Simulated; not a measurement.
# 1T-TaS₂ monolayer: projected density of states

1T-TaS₂ monolayer, a = 3.350 Å in the plane. A PBEsol calculation by the program (a plane-wave cutoff of 420 eV and 12 × 12 × 1 k-points). The curves are smoothed (Gaussian, σ = 0.18 eV). Zero is the Fermi level.

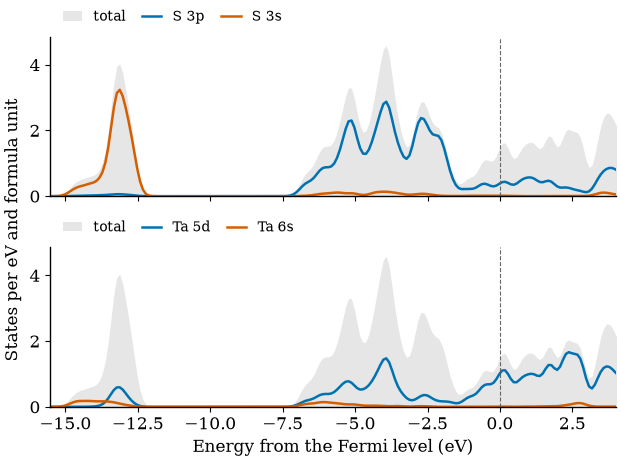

At the Fermi level the density of states is 1.7 states per eV and formula unit, mainly Ta 5d (69 %) with S 3p (26 %). The highest peak of filled states in the plot, at about −3.9 eV, is mostly S 3p (62 %) with Ta 5d (33 %).

The run has no spin–orbit coupling, which matters for Ta. The real material distorts into a charge-density wave below some temperature, which this small cell can't hold.

Run time: 7.1 s on 4 threads of AMD EPYC 7R13 (Zen 3), shared host (SCF, states at listed k-points, fields at the nuclei and DOS, PBEsol, spin-polarised, TaS2, 3 atoms, k-mesh 12×12×1, cutoff 420 eV).
